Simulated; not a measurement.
# Relaxation around P on the H site in BeH₂

P on the H site in BeH₂, a crystal with space group Ibam: charge state +1, in a supercell of 108 atoms whose total spin moment was set to 3 μB. The atoms were relaxed with LDA.

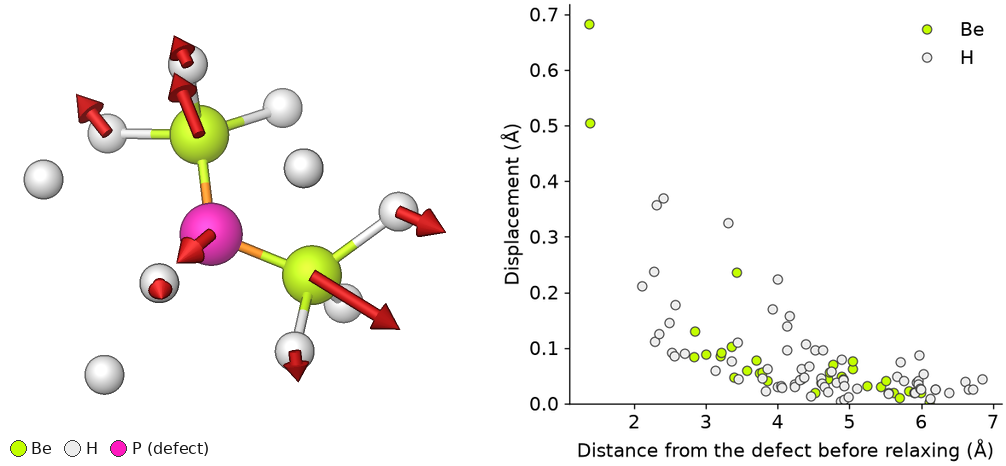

Left: the surroundings of the defect before relaxing, with arrows 2 times as long as the displacements. Right: how far each other atom moves.

The nearest neighbours of the P atom are two Be. Their distance from it grows from 1.38 to 2.21 Å on average. They don't all do so alike: afterwards they lie between 2.16 and 2.25 Å away. Four H from farther out come as near as that, 2.15–2.36 Å away. P itself leaves the site's centre by 0.46 Å. The largest displacement of another atom is 0.68 Å; beyond 3.7 Å, half the shortest distance between a defect and its periodic image, no atom moves by more than 0.23 Å.

Cost of the run (relaxation of atoms, LDA, spin-polarised, Be36PH71, 108 atoms, charge +1, k-mesh 1×1×1, cutoff 420 eV): 92 s of wall time on 2 threads of Arm Neoverse V2, shared host.
